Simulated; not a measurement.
# Density of states of BP by PBEsol, r²SCAN and LDA

BP in the cubic space group F4̄3m, with a = 4.538 Å. The same cell was run with PBEsol, r²SCAN and LDA. Each set counts from its own valence-band top. Curves are smoothed (Gaussian, σ = 0.1 eV).

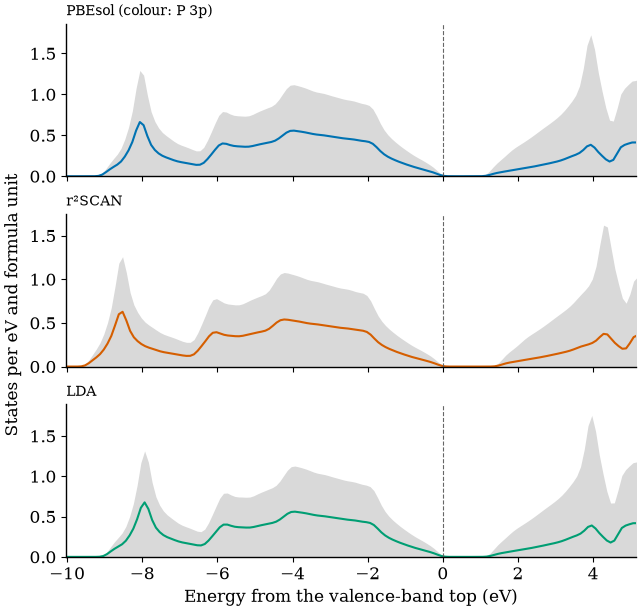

Means are taken over the group of filled bands that holds most of a shell.

| level | gap (eV) | mean energy of filled P 3p (eV) |
| --- | --- | --- |
| PBEsol | 1.13 | −4.60 |
| r²SCAN | 1.42 | −4.81 |
| LDA | 1.19 | −4.56 |

r²SCAN gives the widest gap, 1.42 eV, and PBEsol the narrowest, 1.13 eV. Counted from the valence-band top, the filled P 3p states lie at −4.56 eV on average with LDA and at −4.81 eV with r²SCAN.

Unless a measurement is named, the values are calculated.

Wall times of the underlying runs (SCF, bands and DOS, BP, 2 atoms, k-mesh 10×10×10, dense mesh 18×18×18), all on 2 threads of Arm Neoverse V1, shared host:

| level | cutoff | wall time |
| --- | --- | --- |
| PBEsol | 420 eV | 4 s |
| r2SCAN | 500 eV | 6.8 s |
| LDA | 420 eV | 4.1 s |
